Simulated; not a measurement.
# Single-point calculation of Ce

Ce (2 atoms in the cell), computed with DFT, LDA, all-electron LAPW, scalar-relativistic, spin-polarised.

The structure derives from an entry of the Crystallography Open Database. It belongs to a series of runs on one base structure; here: collinear moments without spin-orbit coupling, LAPW. Figures and captions count atoms from 1; the log counts them from 0 in places.

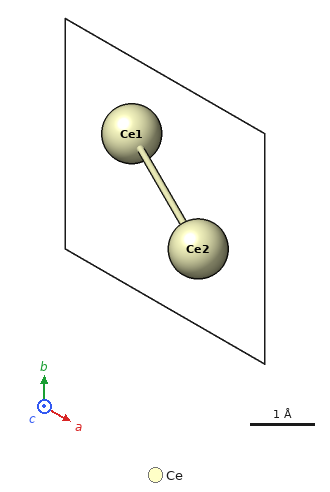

Fig. 1: The input geometry (ball-and-stick view of the cell of the calculation, along the c axis; atoms are numbered from 1 in the order of the input). Near neighbours in the crystal (not all of them lie inside the picture): Ce has 12 Ce at 3.65 Å.

Summary:

| quantity | value |
| --- | --- |
| outcome | converged |
| space group (tolerance 0.01 Å) | P6₃/mmc (194) |
| electrons in bands (core shells apart) | 56 |
| free energy | −481842.1347 eV |
| Fermi energy | 14.614 eV |
| net moment of the cell | −1.50 μB |
| integrated absolute moment | 1.50 μB |
| hardware | 3 threads of Arm Neoverse V1, 24 GiB of memory available, shared host |
| wall time | 18 s (CPU time 50 s) |
| peak memory | 0.51 GiB |

Notes:

The electronic state found may not be the lowest one.

The input:
```yaml
crystal:
  lattice:
    - [3.65, 0.0, 0.0]
    - [-1.825, 3.1609927238, 0.0]
    - [0.0, 0.0, 5.96]
  atoms:
    - { symbol: Ce, position: [0.3333333333, 0.6666666667, 0.25], spin: 0.7 }
    - { symbol: Ce, position: [0.6666666667, 0.3333333333, 0.75], spin: 0.7 }
magnetization:
  spin_polarized: true
kpoints:
  mp_grid: { grid: [7, 7, 4] }
scf:
  occupations: { method: fermi_dirac, width: 0.1 }
  convergence: { dr2_threshold: 1.0e-09 }
hamiltonian:
  xc: lda
  pseudopotentials: { kind: all_electron, lapw: { basis_error: 0.00025 } }
output:
  eigenvalues: false
checkpoint:
  write: state
  compress: false
  write_every: 100000
```

Run as:
```bash
dft run input.yaml --threads 3 --pin off --max-ram 6144MiB --backend cpu --events-out ev --progress --plain --runs-dir out
```

Output:
```
Warning: where an SCF of this run starts from atoms to list the orders of its open shells, Ce (sites 0, 1, from 0) starts with 1.00 μB on its 4f shell, in the place of the 0.70 μB that the deck gives it: an open f shell starts with all that it can hold by Hund's first rule. To start from spheres of the given moment, type scf.initial_density.shell_occupations: []
settings of this run that can trade accuracy for cost: output.eigenvalues: false. Do not mix this run's numbers with those of runs without the same settings; the input reference describes each key
LAPW: plane waves up to 6.441 Å⁻¹, error target 2.5e-4 eV per atom; small_component_spin mean_spin; Ce in spheres of 1.825 Å, 28 of its electrons in bands, Dirac shells [] (how accurate: hamiltonian.pseudopotentials.lapw.basis_error, Limitations)
band count auto-derived: 46 (N_el = 56.0; filled up to band 28; 35 by the electrons, moments and atoms)
Engine: dft, aarch64-unknown-linux-gnu
Pseudopotentials: kind: all_electron
Pseudopotential: Ce, LAPW, valence charge 28, lapw/all_electron/scalar/gaussian/Ce, Koelling and Harmon's equation, gaussian nucleus
Functional definition: SPW92
  exchange = slater_x
  correlation = pw_c
Crystal: 2 atoms, lattice volume = 68.764 Å³
Basis set: ecut = 158.08642534919213 eV, 313 PW (Γ), exchange–correlation at level 2
Bands: 46, of which v1, the nominal top of the filled ones, is band 28 counted from 1 (27 counted from 0)
Symmetry: 24 space group operations
Space group: P63/mmc (ITA 194), of the structure as read, at distance tolerance 4.1e-5 Å
Magnetic group: BNS 194.263 (UNI 1493), of the structure as read, at distance tolerance 4.1e-5 Å
k-points: 24 of 196
Non-local potential: Ce, projectors of the file, none
Initial density: superposition of atomic densities (chi_scale 0.1, normalization cell)
Starting moments: Σ|m| = 1.4 μB on 2 of 2 sites
Initial wavefunctions: plane waves of lowest kinetic energy (no species holds an atomic orbital)
Functional: x = slater, c = lda
iter 1 solved again at ethr=6.59e-5 eV; its pass at ethr=1.00e-1 eV (dr2=3.69e-2 eV) is discarded
SCF iter   1: F=—  HF=-481842.181446 eV  |F-HF|=—  |Δ(HF+E_count)|=         —  Δρ=7.79e-3 (↑7.79e-3 ↓6.29e-3)  dr2=3.71e-2  dr2_m=2.55e-2  M=1.274 μB ∫|m|=1.274 μB  β_m=0.30  ethr=6.59e-5  ⟨swp⟩=3.0  Hψ=13990  notcnv=0
Mixer restart at iter 1: flushing history
preconditioner: auto → Kerker (q_TF=auto, 2.637 Å⁻¹)  [metal: Δε(μ)=0.015 eV  Ē_g=11.756 eV  σ=0.100 eV  W_gap=0.04  n_scr=22 (ndim 8)  ℏωp=20.0 eV  f_vac=0.000  D(μ)=11.11/eV (n_scr^D=184)]
spin=Collinear: Kerker preconditioning applied to the charge; magnetization (m = ρ↑ − ρ↓) channel mixes plain (no charge-response kernel on spin).
SCF iter   2: F=—  HF=-481842.117514 eV  |F-HF|=—  |Δ(HF+E_count)|=   6.39e-2  Δρ=3.96e-3 (↑3.96e-3 ↓3.10e-3)  dr2=2.10e-2  dr2_m=4.74e-3  M=1.494 μB ∫|m|=1.494 μB  β_m=0.44  ethr=6.59e-5  ⟨swp⟩=2.3  Hψ=6921  notcnv=0
SCF iter   3: F=—  HF=-481842.661117 eV  |F-HF|=—  |Δ(HF+E_count)|=         —  Δρ=2.22e-2 (↑2.22e-2 ↓2.16e-2)  dr2=8.82e-3  dr2_m=3.01e-1  M=-1.045 μB ∫|m|=1.063 μB  β_m=1.00  ethr=3.76e-5  ⟨swp⟩=2.4  Hψ=6922  notcnv=0
Mixer restart at iter 3: flushing history
iter 4 solved again at ethr=2.37e-6 eV; its pass at ethr=8.93e-5 eV (dr2=1.32e-3 eV) is discarded
SCF iter   4: F=—  HF=-481842.140538 eV  |F-HF|=—  |Δ(HF+E_count)|=   5.21e-1  Δρ=9.00e-4 (↑7.56e-4 ↓9.00e-4)  dr2=1.32e-3  dr2_m=2.61e-4  M=-1.029 μB ∫|m|=1.029 μB  β_m=0.44  ethr=2.37e-6  ⟨swp⟩=2.1  Hψ=11138  notcnv=0
SCF iter   5: F=—  HF=-481842.125325 eV  |F-HF|=—  |Δ(HF+E_count)|=         —  Δρ=8.35e-4 (↑5.44e-4 ↓8.35e-4)  dr2=1.00e-3  dr2_m=1.68e-4  M=-1.098 μB ∫|m|=1.098 μB  β_m=0.51  ethr=2.36e-6  ⟨swp⟩=3.0  Hψ=7575  notcnv=0
the basis was enlarged: its passes take 2.5 MiB over the memory plan, 3 of 3 planned eigensolver slots
SCF iter   6: F=—  HF=-481842.130053 eV  |F-HF|=—  |Δ(HF+E_count)|=   4.73e-3  Δρ=1.50e-3 (↑1.50e-3 ↓1.49e-3)  dr2=3.71e-4  dr2_m=1.36e-3  M=-1.268 μB ∫|m|=1.268 μB  β_m=0.40  ethr=1.79e-6  ⟨swp⟩=2.9  Hψ=7153  notcnv=0  recentre
SCF iter   7: F=—  HF=-481842.128800 eV  |F-HF|=—  |Δ(HF+E_count)|=   1.25e-3  Δρ=1.16e-3 (↑1.16e-3 ↓1.16e-3)  dr2=4.48e-4  dr2_m=7.86e-4  M=-1.245 μB ∫|m|=1.245 μB  β_m=0.13  ethr=6.63e-7  ⟨swp⟩=3.0  Hψ=7428  notcnv=0
SCF iter   8: F=—  HF=-481842.129106 eV  |F-HF|=—  |Δ(HF+E_count)|=   3.06e-4  Δρ=9.22e-4 (↑8.84e-4 ↓9.22e-4)  dr2=4.56e-4  dr2_m=4.51e-4  M=-1.253 μB ∫|m|=1.253 μB  β_m=0.23  ethr=6.63e-7  ⟨swp⟩=3.0  Hψ=7210  notcnv=0
SCF iter   9: F=—  HF=-481842.132785 eV  |F-HF|=—  |Δ(HF+E_count)|=   3.68e-3  Δρ=4.46e-4 (↑3.59e-4 ↓4.46e-4)  dr2=1.24e-4  dr2_m=8.60e-5  M=-1.320 μB ∫|m|=1.320 μB  β_m=0.39  ethr=6.63e-7  ⟨swp⟩=3.0  Hψ=7330  notcnv=0
SCF iter  10: F=—  HF=-481842.134692 eV  |F-HF|=—  |Δ(HF+E_count)|=   1.91e-3  Δρ=1.76e-4 (↑1.59e-4 ↓1.76e-4)  dr2=2.70e-5  dr2_m=1.36e-5  M=-1.433 μB ∫|m|=1.433 μB  β_m=0.68  ethr=2.22e-7  ⟨swp⟩=3.0  Hψ=7333  notcnv=0
SCF iter  11: F=—  HF=-481842.134703 eV  |F-HF|=—  |Δ(HF+E_count)|=   1.09e-5  Δρ=5.89e-5 (↑5.89e-5 ↓4.72e-5)  dr2=6.79e-6  dr2_m=9.03e-7  M=-1.480 μB ∫|m|=1.480 μB  β_m=0.84  ethr=4.82e-8  ⟨swp⟩=3.0  Hψ=7233  notcnv=0
SCF iter  12: F=—  HF=-481842.134714 eV  |F-HF|=—  |Δ(HF+E_count)|=   1.09e-5  Δρ=5.18e-5 (↑5.18e-5 ↓4.76e-5)  dr2=5.14e-7  dr2_m=1.50e-6  M=-1.492 μB ∫|m|=1.492 μB  β_m=0.85  ethr=1.21e-8  ⟨swp⟩=3.0  Hψ=7044  notcnv=0
SCF iter  13: F=—  HF=-481842.134715 eV  |F-HF|=—  |Δ(HF+E_count)|=   5.76e-7  Δρ=3.87e-5 (↑3.87e-5 ↓3.60e-5)  dr2=1.97e-7  dr2_m=8.59e-7  M=-1.494 μB ∫|m|=1.494 μB  β_m=0.92  ethr=9.18e-10  ⟨swp⟩=2.1  Hψ=6902  notcnv=0
SCF iter  14: F=—  HF=-481842.134714 eV  |F-HF|=—  |Δ(HF+E_count)|=   3.43e-7  Δρ=2.06e-5 (↑2.06e-5 ↓1.94e-5)  dr2=2.91e-8  dr2_m=2.50e-7  M=-1.496 μB ∫|m|=1.496 μB  β_m=0.96  ethr=3.52e-10  ⟨swp⟩=2.5  Hψ=6932  notcnv=0
SCF iter  15: F=—  HF=-481842.134714 eV  |F-HF|=—  |Δ(HF+E_count)|=   3.24e-7  Δρ=2.21e-6 (↑2.14e-6 ↓2.21e-6)  dr2=3.04e-10  dr2_m=2.92e-9  M=-1.497 μB ∫|m|=1.497 μB  β_m=0.98  ethr=5.20e-11  ⟨swp⟩=3.0  Hψ=7063  notcnv=0
SCF iter  16: F=—  HF=-481842.134714 eV  |F-HF|=—  |Δ(HF+E_count)|=  5.24e-10  Δρ=7.31e-7 (↑5.87e-7 ↓7.31e-7)  dr2=1.47e-10  dr2_m=2.47e-10  M=-1.497 μB ∫|m|=1.497 μB  β_m=0.99  ethr=6.40e-12 (applied; sched 1.00e-12)  ⟨swp⟩=3.0  Hψ=7170  notcnv=0
SCF iter  17: F=—  HF=-481842.134714 eV  |F-HF|=—  |Δ(HF+E_count)|=   7.97e-9  Δρ=2.90e-7 (↑2.67e-7 ↓2.90e-7)  dr2=4.40e-11  dr2_m=4.33e-11  M=-1.497 μB ∫|m|=1.497 μB  β_m=0.97  ethr=6.15e-12 (applied; sched 1.00e-12)  ⟨swp⟩=2.1  Hψ=6894  notcnv=0
SCF iter  18: F=—  HF=-481842.134714 eV  |F-HF|=—  |Δ(HF+E_count)|=  1.75e-10  Δρ=1.92e-7 (↑1.56e-7 ↓1.92e-7)  dr2=4.35e-11  dr2_m=1.37e-11  M=-1.497 μB ∫|m|=1.497 μB  β_m=0.98  ethr=6.15e-12 (applied; sched 1.00e-12)  ⟨swp⟩=2.0  Hψ=6891  notcnv=0
SCF iter  19: F=-481842.134714 eV  HF=-481842.134714 eV  |F-HF|=5.82e-10  |Δ(HF+E_count)|=  4.07e-10  Δρ=8.56e-8 (↑7.23e-8 ↓8.56e-8)  dr2=1.73e-11  dr2_m=1.81e-12  M=-1.497 μB ∫|m|=1.497 μB  ethr=6.15e-12 (applied; sched 1.00e-12)  ⟨swp⟩=2.0  Hψ=6891  notcnv=0
SCF 1 converged in 19 iterations: F = -481842.134714 eV  dr2 = 1.73e-11
```

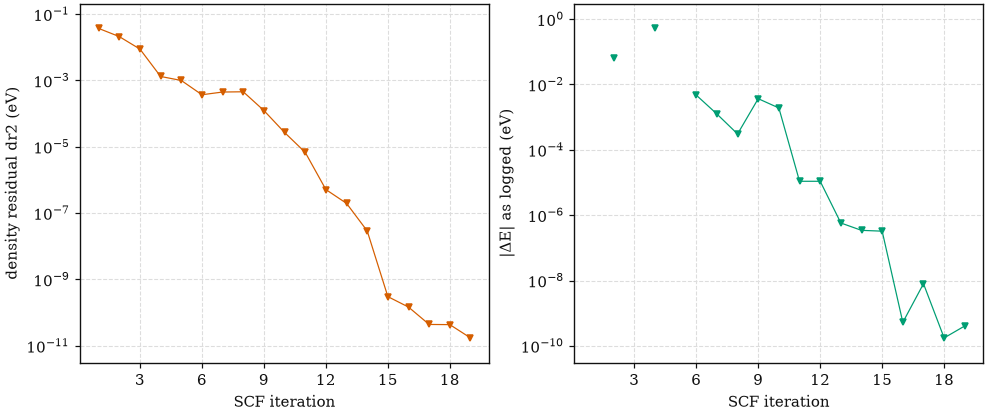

Fig. 2: Convergence of the self-consistent field: density residual dr2 and size of the energy change against the SCF iteration. The residual falls almost steadily, with no more than small rises.

```
SCF converged after 19 iterations
Magnetization: -1.4969 μB (27.2515 up, 28.7485 down)
Absolute magnetization: 1.4969 μB (∫|ρ↑−ρ↓|)
Spin contamination: 0.0103 ħ² per cell (⟨S²⟩ above its minimum at these occupations)
Per-site moments (μB) at R_I (Å): [(-0.7089979658103687, 1.824913212752247), (-0.7089979658103687, 1.824913212752247)]
Free energy (F): -481842.134714 eV
Harris-Foulkes:  -481842.134714 eV  (|F-HF|=5.82e-10)
Internal energy: -481841.741183 eV  (E = F + TS)
E sigma→0 (E₀):  -481841.937949 eV
Entropy (-TS):   -0.393531 eV (-196.765 meV/atom)
Fermi energy:    14.614381 eV
--- Per-component energies (eV) ---
  E_band       = -4062.901160
  E_kinetic    = 515700.248305
  E_xc         = -11073.629470
  E_electrostatic = -986468.360018  (all electrons and nuclei)
  E_smearing   = -0.393531  (= −TS)
  E_closure    = 0.000000  (closes the sum)
  E_atoms      = -481829.257436  (free atoms, spherical and without spin; not in F)
  Σ components = -481842.134714   (vs F -481842.134714, Δ=0.00e0)
  Basis errors (estimates in eV, not in F): energy 5.6e-5 per atom: plane waves 4.2e-5 (2.2e-5 summed), levels above the bands 3.4e-10, relativity 1.4e-9, radial functions 1.3e-5, core shells 1.1e-7; eigenvalues (radial functions only) 1.7e-7; not estimated: angular momenta, meshes, grids; target (lapw.basis_error) 2.5e-4; muffin-tin radii Ce 1.825 Å
settings of this run that can trade accuracy for cost: output.eigenvalues: false. Do not mix this run's numbers with those of runs without the same settings; the input reference describes each key
```

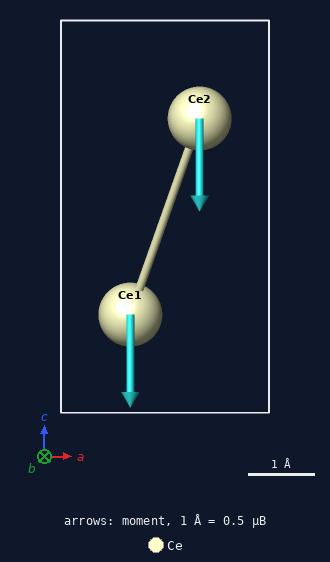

Fig. 3: Magnetic moments of the sites as teal arrows (ball-and-stick view of the cell of the calculation, along the b axis; atoms are numbered from 1 in the order of the input); small moments hardly show. The run is collinear, so the axis drawn is arbitrary. Site moments: Ce1, Ce2 (−0.71 μB). They are counted near the atoms and needn't add up to the moment of the cell.
